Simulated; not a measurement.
# KRhF₆: which moments are parallel?

KRhF₆, trigonal, space group R3̄ (No. 148). Collinear spins, LDA+U. Red arrows stand for moments up, blue ones for moments down; the arrows' direction in space is only a way to draw them. Other atoms are drawn small. Thin lines mark a cell that repeats in the calculation.

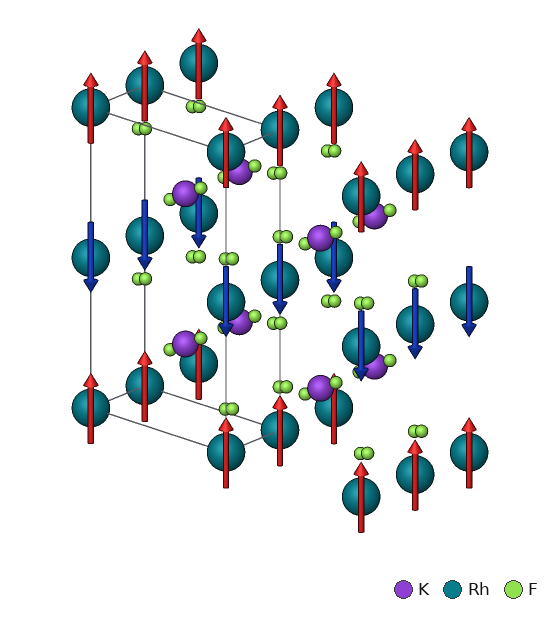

The Rh atoms carry 0.89 μB each, as the program attributes them to the atoms. Weaker moments, up to 0.13 μB on F, have no arrow. Counted once each, as many moments point up as down, so the order is antiferromagnetic; the picture shows some atoms more than once. Seen from any one Rh atom, of the 6 Rh at 4.89 Å, 4 are parallel and 2 antiparallel; of the 6 Rh at 6.41 Å, 2 are parallel and 4 antiparallel. One run doesn't tell whether another order has a lower energy.

Cost of the run (SCF, LDA+U, spin-polarised, KRhF6, 16 atoms, k-mesh 6×6×3, cutoff 420 eV): 18 s of wall time on 4 threads of Intel Xeon Platinum 8488C (Sapphire Rapids), shared host.
